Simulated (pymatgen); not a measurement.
# Mg₂Cu: powder lines when the lattice is scaled

Mg₂Cu (space group Ibam, No. 72), with a = 6.285 Å, b = 6.704 Å and c = 5.240 Å (computed by DFT). Kinematic patterns for Cu Kα radiation (1.5418 Å), computed for this cell and for copies with all axes scaled by −2.0 % and +1.0 %.

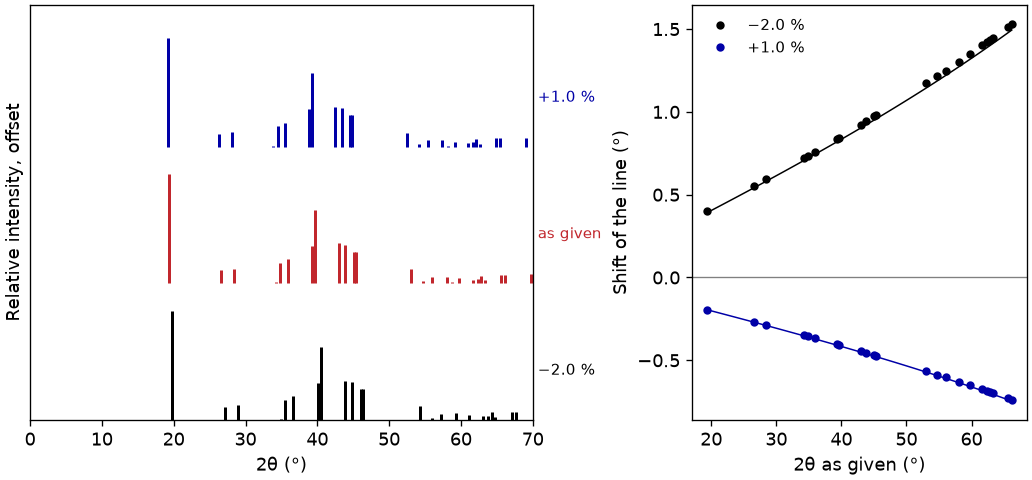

When every axis shrinks by 2.0 %, (110) at 19.36° moves by 0.40° and (042) at 66.19° by 1.53°. Differentiating Bragg's law gives Δ(2θ) = −2 tan θ · Δd/d (the curves on the right), so the same strain shifts lines at high angles most. That's why lattice constants are best taken from them. Whether Mg₂Cu takes this structure at room conditions isn't tested here.

Wall times of the underlying runs (pymatgen, X-ray powder pattern, Mg2Cu): 3 runs, 2.3 to 2.4 s each, on 1 thread of Arm Neoverse N1, shared host.
